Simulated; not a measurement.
**Sr_Sc (−1) in a 88-atom cell of Sc2Si2O7 (C2/m)**

How does the lattice of Sc2Si2O7 (C2/m) respond to Sr_Sc at charge −1, and which states lie at the filling edge? The model is a cell of 88 host atoms with 1 Sc taken out and 1 Sr put in.

Program: an electronic-structure code. Level of theory: plane-wave PAW DFT, PBEsol; relaxation and single points of a defect supercell at fixed charge in a uniform background. Results are calculated unless marked as measured.

**1. The structure**

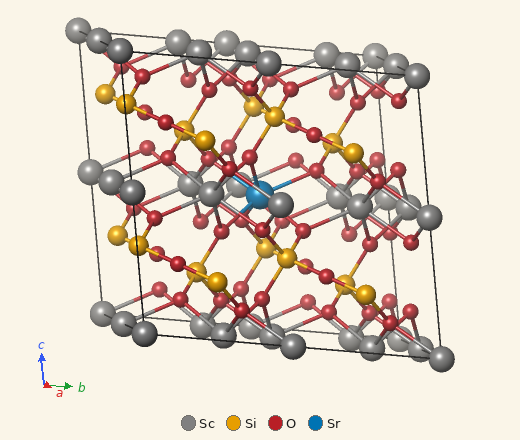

The starting structure, seen slightly off an axis (scandium grey, silicon orange, oxygen red, strontium blue). Bonds to atoms that aren't drawn are left out. Some periodic images of atoms are drawn too.

The cell holds 88 atoms: 15 Sc, 16 Si, 56 O and 1 Sr. Its edges and angles: a = 10.679 Å, b = 10.679 Å, c = 9.390 Å, α = 97.6°, β = 97.6°, γ = 105.3°. It derives from Sc2Si2O7 (space group C2/m). Nearest the centre at fractional (0.655, 0.345, 0.500): Sr56 at 0.00 Å, O5 at 2.07 Å, O83 at 2.07 Å, O65 at 2.09 Å, O55 at 2.09 Å, O52 at 2.17 Å, O62 at 2.17 Å, Sc57 at 3.23 Å. The cell carries charge −1.

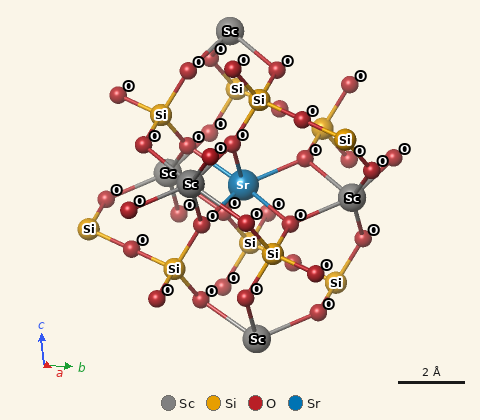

The atoms within 5 Å of the centre.

Known beforehand: the electronic dielectric constant, principal values (3.42, 3.63, 3.74), and the static one, principal values (9.15, 10.01, 12.25), computed on the host (DFPT, PBEsol).

The cell's shortest repeat is 9.4 Å.

**2. Relaxation, PBEsol**

Random displacements of about 0.08 Å break the site symmetry at the start, so that the relaxation can reach a distorted minimum if there is one. Forces are taken at the zone centre alone. The cell holds 1 electron more than the neutral one, with a uniform background that keeps it neutral on the whole.

Contents of qm1.relax/input.yaml:

```yaml
crystal:
  lattice:
    - [6.47940647, -8.4892219, -0.00147621]
    - [6.47940647, 8.4892219, -0.00147621]
    - [-2.05694992, 0.0, 9.16228642]
  atoms:
    - { symbol: Sc, position: [0.15477578, 0.34522422, 0.0] }
    - { symbol: Sc, position: [0.34522422, 0.15477578, 0.0] }
    - { symbol: Si, position: [0.11304912, 0.11304912, 0.20363986] }
    - { symbol: Si, position: [0.38695088, 0.38695088, 0.29636014] }
    - { symbol: O, position: [0.46119842, 0.30237877, 0.39406996] }
    - { symbol: O, position: [0.19762123, 0.03880158, 0.10593004] }
    - { symbol: O, position: [0.03880158, 0.19762123, 0.10593004] }
    - { symbol: O, position: [0.30237877, 0.46119842, 0.39406996] }
    - { symbol: O, position: [0.0, 0.0, 0.25] }
    - { symbol: O, position: [0.30154538, 0.30154538, 0.13928552] }
    - { symbol: O, position: [0.19845462, 0.19845462, 0.36071448] }
    - { symbol: Sc, position: [0.15477578, 0.34522422, 0.5] }
    - { symbol: Sc, position: [0.34522422, 0.15477578, 0.5] }
    - { symbol: Si, position: [0.11304912, 0.11304912, 0.70363986] }
    - { symbol: Si, position: [0.38695088, 0.38695088, 0.79636014] }
    - { symbol: O, position: [0.46119842, 0.30237877, 0.89406996] }
    - { symbol: O, position: [0.19762123, 0.03880158, 0.60593004] }
    - { symbol: O, position: [0.03880158, 0.19762123, 0.60593004] }
    - { symbol: O, position: [0.30237877, 0.46119842, 0.89406996] }
    - { symbol: O, position: [0.0, 0.0, 0.75] }
    - { symbol: O, position: [0.30154538, 0.30154538, 0.63928552] }
    - { symbol: O, position: [0.19845462, 0.19845462, 0.86071448] }
    - { symbol: Sc, position: [0.15477578, 0.84522422, 0.0] }
    - { symbol: Sc, position: [0.34522422, 0.65477578, 0.0] }
    - { symbol: Si, position: [0.11304912, 0.61304912, 0.20363986] }
    - { symbol: Si, position: [0.38695088, 0.88695088, 0.29636014] }
    - { symbol: O, position: [0.46119842, 0.80237877, 0.39406996] }
    - { symbol: O, position: [0.19762123, 0.53880158, 0.10593004] }
    - { symbol: O, position: [0.03880158, 0.69762123, 0.10593004] }
    - { symbol: O, position: [0.30237877, 0.96119842, 0.39406996] }
    - { symbol: O, position: [0.0, 0.5, 0.25] }
    - { symbol: O, position: [0.30154538, 0.80154538, 0.13928552] }
    - { symbol: O, position: [0.19845462, 0.69845462, 0.36071448] }
    - { symbol: Sc, position: [0.15477578, 0.84522422, 0.5] }
    - { symbol: Sc, position: [0.34522422, 0.65477578, 0.5] }
    - { symbol: Si, position: [0.11304912, 0.61304912, 0.70363986] }
    - { symbol: Si, position: [0.38695088, 0.88695088, 0.79636014] }
    - { symbol: O, position: [0.46119842, 0.80237877, 0.89406996] }
    - { symbol: O, position: [0.19762123, 0.53880158, 0.60593004] }
    - { symbol: O, position: [0.03880158, 0.69762123, 0.60593004] }
    - { symbol: O, position: [0.30237877, 0.96119842, 0.89406996] }
    - { symbol: O, position: [0.0, 0.5, 0.75] }
    - { symbol: O, position: [0.30154538, 0.80154538, 0.63928552] }
    - { symbol: O, position: [0.19845462, 0.69845462, 0.86071448] }
    - { symbol: Sc, position: [0.65477578, 0.34522422, 0.0] }
    - { symbol: Sc, position: [0.84522422, 0.15477578, 0.0] }
    - { symbol: Si, position: [0.61304912, 0.11304912, 0.20363986] }
    - { symbol: Si, position: [0.88695088, 0.38695088, 0.29636014] }
    - { symbol: O, position: [0.96119842, 0.30237877, 0.39406996] }
    - { symbol: O, position: [0.69762123, 0.03880158, 0.10593004] }
    - { symbol: O, position: [0.53880158, 0.19762123, 0.10593004] }
    - { symbol: O, position: [0.80237877, 0.46119842, 0.39406996] }
    - { symbol: O, position: [0.5, 0.0, 0.25] }
    - { symbol: O, position: [0.80154538, 0.30154538, 0.13928552] }
    - { symbol: O, position: [0.69845462, 0.19845462, 0.36071448] }
    - { symbol: Sr, position: [0.65477578, 0.34522422, 0.5] }
    - { symbol: Sc, position: [0.84522422, 0.15477578, 0.5] }
    - { symbol: Si, position: [0.61304912, 0.11304912, 0.70363986] }
    - { symbol: Si, position: [0.88695088, 0.38695088, 0.79636014] }
    - { symbol: O, position: [0.96119842, 0.30237877, 0.89406996] }
    - { symbol: O, position: [0.69762123, 0.03880158, 0.60593004] }
    - { symbol: O, position: [0.53880158, 0.19762123, 0.60593004] }
    - { symbol: O, position: [0.80237877, 0.46119842, 0.89406996] }
    - { symbol: O, position: [0.5, 0.0, 0.75] }
    - { symbol: O, position: [0.80154538, 0.30154538, 0.63928552] }
    - { symbol: O, position: [0.69845462, 0.19845462, 0.86071448] }
    - { symbol: Sc, position: [0.65477578, 0.84522422, 0.0] }
    - { symbol: Sc, position: [0.84522422, 0.65477578, 0.0] }
    - { symbol: Si, position: [0.61304912, 0.61304912, 0.20363986] }
    - { symbol: Si, position: [0.88695088, 0.88695088, 0.29636014] }
    - { symbol: O, position: [0.96119842, 0.80237877, 0.39406996] }
    - { symbol: O, position: [0.69762123, 0.53880158, 0.10593004] }
    - { symbol: O, position: [0.53880158, 0.69762123, 0.10593004] }
    - { symbol: O, position: [0.80237877, 0.96119842, 0.39406996] }
    - { symbol: O, position: [0.5, 0.5, 0.25] }
    - { symbol: O, position: [0.80154538, 0.80154538, 0.13928552] }
    - { symbol: O, position: [0.69845462, 0.69845462, 0.36071448] }
    - { symbol: Sc, position: [0.65477578, 0.84522422, 0.5] }
    - { symbol: Sc, position: [0.84522422, 0.65477578, 0.5] }
    - { symbol: Si, position: [0.61304912, 0.61304912, 0.70363986] }
    - { symbol: Si, position: [0.88695088, 0.88695088, 0.79636014] }
    - { symbol: O, position: [0.96119842, 0.80237877, 0.89406996] }
    - { symbol: O, position: [0.69762123, 0.53880158, 0.60593004] }
    - { symbol: O, position: [0.53880158, 0.69762123, 0.60593004] }
    - { symbol: O, position: [0.80237877, 0.96119842, 0.89406996] }
    - { symbol: O, position: [0.5, 0.5, 0.75] }
    - { symbol: O, position: [0.80154538, 0.80154538, 0.63928552] }
    - { symbol: O, position: [0.69845462, 0.69845462, 0.86071448] }
  host:
    repeats: [2, 2, 2]
    atoms:
      - { symbol: Sc, position: [0.30955155, 0.69044845, 0.0] }
      - { symbol: Sc, position: [0.69044845, 0.30955155, 0.0] }
      # ... 9 more atoms of the perfect host
total_charge: -1
basis:
  ecutwfc: 420
  xc_grid: 2
hamiltonian:
  xc: pbesol
kpoints:
  mp_grid: { grid: [1, 1, 1] }
scf:
  occupations: { method: fixed }
  max_iter: 60
output:
  forces: true
  charged_corrections:
    epsilon: [[3.73, 0.0, 0.05], [0.0, 3.63, 0.0], [0.05, 0.0, 3.43]]
    static_epsilon: [[12.14, 0.0, -0.56], [0.0, 10.01, 0.0], [-0.56, 0.0, 9.26]]
    defect_position: [0.654838, 0.345162, 0.5]
relax:
  f_tol: 0.02
  max_steps: 80
  random_displacement: { amplitude: 0.08, seed: 6617 }
checkpoint:
  write: "../qm1.relax.run"
  compress: false
  write_wavefunctions: true
  write_every: 100000
```

Started as:

```console
$ dft run input.yaml --threads 4 --pin off --max-ram 6594MiB --backend cpu --events-out ev --progress --plain --runs-dir out
```

Numbers of over 12 decimals in the logs are rounded to 6 here.

What it wrote:

```text
[... repeated set-up lines and file paths are left out, and long positions are rounded to six places ...]
Engine: dft, aarch64-unknown-linux-gnu
Pseudopotentials: kind: paw
Pseudopotential: Sc, paw, valence charge 11, recommended cutoff 420 eV (normal), Sc.paw
Pseudopotential: Si, paw, valence charge 4, recommended cutoff 420 eV (normal), Si.paw
Pseudopotential: O, paw, valence charge 6, recommended cutoff 420 eV (normal), O.paw
Pseudopotential: Sr, paw, valence charge 10, recommended cutoff 420 eV (normal), Sr.paw
Functional definition: PBEsol
  exchange = pbesol_x
  correlation = pbesol_c
Crystal: 88 atoms, lattice volume = 1007.894 Å³
Basis set: ecut = 420 eV, 19713 PW (Γ), exchange–correlation on 144×144×128 points (8 copies of the dense FFT grid, shifted against one another)
Bands: 376, of which v1, the nominal top of the filled ones, is band 288 counted from 1 (287 counted from 0)
Symmetry: 1 space group operations
k-points: 1
Non-local potential: Sc, projectors of the file, l = 0: 3, l = 1: 2, l = 2: 3, l = 3: 1
Non-local potential: Si, projectors of the file, l = 0: 2, l = 1: 2, l = 2: 2
Non-local potential: O, projectors of the file, l = 0: 2, l = 1: 2, l = 2: 1
Non-local potential: Sr, projectors of the file, l = 0: 3, l = 1: 2, l = 2: 2
PAW form: soft (Blöchl's): semilocal exchange-correlation on the pseudo side does not see the compensation charge
PAW frozen core: Sc, regenerated for the run's functional, and the local potential with it (the file was generated under x = pbe(κ = 0.804, μ = 0.219515), c = pbe(β = 0.066725))
PAW frozen core: Si, regenerated for the run's functional, and the local potential with it (the file was generated under x = pbe(κ = 0.804, μ = 0.219515), c = pbe(β = 0.066725))
PAW frozen core: O, regenerated for the run's functional, and the local potential with it (the file was generated under x = pbe(κ = 0.804, μ = 0.219515), c = pbe(β = 0.066725))
PAW frozen core: Sr, regenerated for the run's functional, and the local potential with it (the file was generated under x = pbe(κ = 0.804, μ = 0.219515), c = pbe(β = 0.066725))
PAW one-centre angular grid: Sc, 590 points (default); XC on 64 Gauss nodes
PAW one-centre angular grid: Si, 110 points (default); XC on 64 Gauss nodes
PAW one-centre angular grid: O, 110 points (default); XC on 64 Gauss nodes
PAW one-centre angular grid: Sr, 110 points (default); XC on 64 Gauss nodes
Initial density: superposition of atomic densities (neutral atoms scaled as one to the charged cell's electrons: chi_scale 0, normalization atom), corrected by the library's trained network
Initial wavefunctions: pseudopotential atomic-orbital guess
Functional: x = pbesol(κ = 0.804, μ = 0.123457), c = pbesol(β = 0.046)
SCF iter   1: F=—  HF=-76637.890011 eV  |F-HF|=—  |Δ(HF+E_count)|=         —  Δρ=1.69e-2  dr2=2.22e0  ethr=1.77e-3  ⟨swp⟩=4.0  Hψ=1269  notcnv=0  defer=83
preconditioner: auto → Resta (q_TF=auto, 2.485 Å⁻¹)  ε∞=4.0  [insulator: Δε(μ)=3.648 eV  Ē_g=15.862 eV  n_scr=262 (ndim 8)  ℏωp=27.3 eV  f_vac=0.048  ε∞_Penn≈4.0]
SCF iter   2: F=—  HF=-76637.258410 eV  |F-HF|=—  |Δ(HF+E_count)|=   6.32e-1  Δρ=3.48e-3  dr2=1.01e-1  ethr=3.85e-4  ⟨swp⟩=2.0  Hψ=578  notcnv=0  defer=86
SCF iter   3: F=—  HF=-76637.239545 eV  |F-HF|=—  |Δ(HF+E_count)|=   1.89e-2  Δρ=1.44e-3  dr2=2.05e-2  ethr=1.76e-5  ⟨swp⟩=3.0  Hψ=567  notcnv=0  defer=86
SCF iter   4: F=—  HF=-76637.239220 eV  |F-HF|=—  |Δ(HF+E_count)|=   3.26e-4  Δρ=7.15e-4  dr2=5.23e-3  ethr=3.56e-6  ⟨swp⟩=3.0  Hψ=582  notcnv=0  defer=86
SCF iter   5: F=—  HF=-76637.241165 eV  |F-HF|=—  |Δ(HF+E_count)|=   1.95e-3  Δρ=2.47e-4  dr2=6.67e-4  ethr=9.09e-7  ⟨swp⟩=2.0  Hψ=604  notcnv=0  defer=86
SCF iter   6: F=—  HF=-76637.241240 eV  |F-HF|=—  |Δ(HF+E_count)|=   7.47e-5  Δρ=6.32e-5  dr2=4.87e-5  ethr=1.16e-7  ⟨swp⟩=2.0  Hψ=473  notcnv=0  defer=86
SCF iter   7: F=—  HF=-76637.241294 eV  |F-HF|=—  |Δ(HF+E_count)|=   5.41e-5  Δρ=5.50e-5  dr2=2.43e-5  ethr=1.74e-9  ⟨swp⟩=4.0  Hψ=1182  notcnv=0
SCF iter   8: F=-76637.241294 eV  HF=-76637.241293 eV  |F-HF|=6.07e-7  |Δ(HF+E_count)|=   9.46e-7  Δρ=7.80e-6  dr2=5.83e-7  ethr=1.74e-9  ⟨swp⟩=2.0  Hψ=1173  notcnv=0
SCF 1 converged in 8 iterations: F = -76637.241294 eV  dr2 = 5.83e-7
  greatest PAW one-centre occupation: 0.998 electrons in one spin orbital (limit 2), on the Sc atom at site 66 (counted from 0), in its partial waves of l = 0
relax step   1: F+E_penalty+E_count = -76637.24129365 eV  Δ(F+E_penalty+E_count) = +0.000e0 eV  max|allowed force component| = 5.562e0 eV/Å  Δτ_max = 0.0000 Å  (8 SCF iters, dr2 threshold 1.00e-5 eV, accepted)
[... the SCF cycles and remarks between the steps are left out from here to the last step ...]
relax step   2: F+E_penalty+E_count = -76642.43481733 eV  Δ(F+E_penalty+E_count) = -5.194e0 eV  max|allowed force component| = 3.267e0 eV/Å  Δτ_max = 0.1901 Å  (6 SCF iters, dr2 threshold 1.00e-4 eV, accepted)
relax step   3: F+E_penalty+E_count = -76644.87133367 eV  Δ(F+E_penalty+E_count) = -2.437e0 eV  max|allowed force component| = 6.216e-1 eV/Å  Δτ_max = 0.1748 Å  (6 SCF iters, dr2 threshold 1.00e-4 eV, accepted)
relax step   4: F+E_penalty+E_count = -76645.20000309 eV  Δ(F+E_penalty+E_count) = -3.287e-1 eV  max|allowed force component| = 3.542e-1 eV/Å  Δτ_max = 0.2000 Å  (7 SCF iters, dr2 threshold 2.42e-5 eV, accepted)
relax step   5: F+E_penalty+E_count = -76645.28107631 eV  Δ(F+E_penalty+E_count) = -8.107e-2 eV  max|allowed force component| = 3.744e-1 eV/Å  Δτ_max = 0.1380 Å  (7 SCF iters, dr2 threshold 7.84e-6 eV, accepted)
relax step   6: F+E_penalty+E_count = -76645.30143988 eV  Δ(F+E_penalty+E_count) = -2.036e-2 eV  max|allowed force component| = 5.811e-2 eV/Å  Δτ_max = 0.0522 Å  (5 SCF iters, dr2 threshold 4.55e-5 eV, accepted)
SCF iter   1: F=—  HF=-76645.302866 eV  |F-HF|=—  |Δ(HF+E_count)|=         —  Δρ=7.95e-4  dr2=4.31e-3  ethr=8.12e-6  ⟨swp⟩=5.0  Hψ=715  notcnv=0  defer=86
SCF iter   2: F=—  HF=-76645.302079 eV  |F-HF|=—  |Δ(HF+E_count)|=   7.86e-4  Δρ=4.33e-4  dr2=1.32e-3  ethr=7.47e-7  ⟨swp⟩=2.0  Hψ=529  notcnv=0  defer=86
SCF iter   3: F=—  HF=-76645.301805 eV  |F-HF|=—  |Δ(HF+E_count)|=   2.75e-4  Δρ=1.49e-4  dr2=1.68e-4  ethr=2.29e-7  ⟨swp⟩=2.0  Hψ=521  notcnv=0  defer=80
SCF iter   4: F=—  HF=-76645.301722 eV  |F-HF|=—  |Δ(HF+E_count)|=   8.25e-5  Δρ=3.86e-5  dr2=9.65e-6  ethr=2.91e-8  ⟨swp⟩=2.0  Hψ=514  notcnv=0  defer=80
SCF iter   5: F=—  HF=-76645.303096 eV  |F-HF|=—  |Δ(HF+E_count)|=   1.37e-3  Δρ=1.28e-5  dr2=1.40e-6  ethr=1.68e-9  ⟨swp⟩=2.0  Hψ=569  notcnv=0  defer=80
SCF iter   6: F=—  HF=-76645.303096 eV  |F-HF|=—  |Δ(HF+E_count)|=   8.09e-8  Δρ=5.13e-6  dr2=1.98e-7  ethr=2.44e-10  ⟨swp⟩=2.0  Hψ=548  notcnv=0  defer=80
SCF iter   7: F=-76645.303096 eV  HF=-76645.303096 eV  |F-HF|=2.11e-9  |Δ(HF+E_count)|=   4.98e-8  Δρ=2.12e-6  dr2=3.96e-8  ethr=1.74e-11  ⟨swp⟩=4.0  Hψ=1112  notcnv=0
SCF 7 converged in 7 iterations: F = -76645.303096 eV  dr2 = 3.96e-8
relax step   7: F+E_penalty+E_count = -76645.30309595 eV  Δ(F+E_penalty+E_count) = -1.656e-3 eV  max|allowed force component| = 1.664e-2 eV/Å  Δτ_max = 0.0259 Å  (7 SCF iters, accepted)
NSCF: frozen V_eff on 1 k-points
the band table was solved once a step of the walk had ended and its energy, with any forces and stress, was formed, with the checks that follow a solve (1644 applications of the Hamiltonian). They found nothing against the state; [...]
SCF converged after 7 iterations
Free energy (F): -76645.303096 eV
Harris-Foulkes:  -76645.303096 eV  (|F-HF|=2.11e-9)
Internal energy: -76645.303096 eV  (E = F + TS)
E sigma→0 (E₀):  -76645.303096 eV
Fermi energy:    6.307002 eV
--- Per-component energies (eV) ---
  E_band       = -3120.050939
  E_kinetic    = 14864.112080
  E_local      = -35811.226433  (includes V_loc(G=0)·N_el)
  E_nonlocal   = 4489.122641
  E_hartree    = 12672.459377
  E_xc         = -6757.570460
  E_vxc        = -8182.270248  (∫ρ·V_xc dr)
  E_paw        = -33153.532309  (= ΣΔE_a)
  E_vpaw       = -3824.852815  (= ΣTr[D̂ρ^β])
  E_aug_tail   = 0.141686  (compensation charges beyond the density's cutoff)
  E_ewald      = -32953.360493
  E_core_change = 4.550816  (= ΣΔE_core)
  E_smearing   = -0.000000  (= −TS)
  E_closure    = -0.000000  (closes the sum)
  E_deformation_potential = -16.203816  (in the stress; not in F)
  Σ components = -76645.303096   (vs F -76645.303096, Δ=0.00e0)
--- Forces (eV/Å), atoms counted from 1 ---
  atom   1  Sc    -0.00448959     0.00161278     0.00292678
  atom   2  Sc    -0.00978773    -0.00111013    -0.00081906
  [... 2 atoms left out ...]
  atom   5  O      0.00284894    -0.00376918     0.00589267
  [... 42 atoms left out ...]
  atom  48  Si     0.00500101    -0.01389006     0.00450933
  [... 3 atoms left out ...]
  atom  52  O      0.00050673     0.00291270    -0.00052468
  [... 2 atoms left out ...]
  atom  55  O      0.00080274    -0.00527838    -0.00401674
  atom  56  Sr     0.00370784    -0.00467843     0.00353720
  atom  57  Sc     0.00360386    -0.01593234    -0.00100738
  atom  58  Si     0.00072996     0.00051497    -0.00303411
  [... 3 atoms left out ...]
  atom  62  O     -0.00450370     0.00201829     0.00643678
  [... 2 atoms left out ...]
  atom  65  O      0.00182288     0.00130338     0.00551200
  [... 17 atoms left out ...]
  atom  83  O     -0.01018392    -0.00411382    -0.00664023
  [... 5 atoms left out ...]
  max |Σ_I F_I| component: 7.77e-5 eV/Å
--- Charged-cell corrections in eV (Makov–Payne, q = -1.000 e, ε = [[12.140, 0.000, -0.560], [0.000, 10.010, 0.000], [-0.560, 0.000, 9.260]]) ---
  F (periodic)     = -76645.303096  (uncorrected; the corrections below are reported, never added to it)
  E_corr1          = +0.197349  (monopole, q²α_M/2ε̄L, of the cell on which ε is isotropic)
  F Makov-Payne    = -76645.105747  (F + E_corr1; no measured alignment; for a localised charge, not one spread in a band: unchecked)
  no potential alignment in this run, which stands beside a crystal: run the host's input off dft write-host-input, and read the two finished runs by dft place-levels (neither reads a slab, a wire or a sheet, whose cell leaves a vacuum)
--- Band table (eV) ---
  k-point 0: bands = ["-41.1119", "-41.0348", "-41.0167", "-41.0141", [... 368 left out ...] "15.0249", "15.0342", "15.1492", "15.2893"]
--- Relaxed structure (7 steps of the walk, 7 accepted, 0 SCFs on fresh bases) ---
  F+E_penalty+E_count = -76645.30309595 eV   max|allowed force component| = 1.664e-2 eV/Å
  atoms:
    - { symbol: Sc, position: [0.154148, 0.347482, -0.006008] }
    - { symbol: Sc, position: [0.345569, 0.157045, -0.000352] }
    [... 2 atoms left out ...]
    - { symbol: O, position: [0.427634, 0.272202, 0.372380] }
    [... 42 atoms left out ...]
    - { symbol: Si, position: [0.892548, 0.391402, 0.293415] }
    [... 3 atoms left out ...]
    - { symbol: O, position: [0.823469, 0.483714, 0.386820] }
    [... 2 atoms left out ...]
    - { symbol: O, position: [0.702585, 0.192579, 0.354969] }
    - { symbol: Sr, position: [0.641057, 0.358319, 0.500372] }
    - { symbol: Sc, position: [0.841177, 0.158323, 0.500289] }
    - { symbol: Si, position: [0.608134, 0.106722, 0.707206] }
    [... 3 atoms left out ...]
    - { symbol: O, position: [0.515727, 0.175694, 0.613728] }
    [... 2 atoms left out ...]
    - { symbol: O, position: [0.806888, 0.296779, 0.645688] }
    [... 17 atoms left out ...]
    - { symbol: O, position: [0.727117, 0.571835, 0.628322] }
    [... 5 atoms left out ...]
```

Wall time 55 s (4 threads of Arm Neoverse V2, shared host); peak memory 1.5 GiB; 3.4 min of CPU time.

(Continued in part 2 of 3.)

[Logs are printed without paths, hosts, clocks, repeated set-up lines and the standing remarks that a program may print on its own settings, such as how far it seeks lower states.]

[Hosts, paths, dates, database ids (printed as entryN), source tags and the programs' standing remarks are cut or masked in the printed files.]

[A defect's name tells the site on which it was built; relaxed atoms can leave that site.]

[For some hosts the program warned that the k-mesh of the response run may be too coarse for force constants and the static dielectric constant; such warnings are not shown here.]
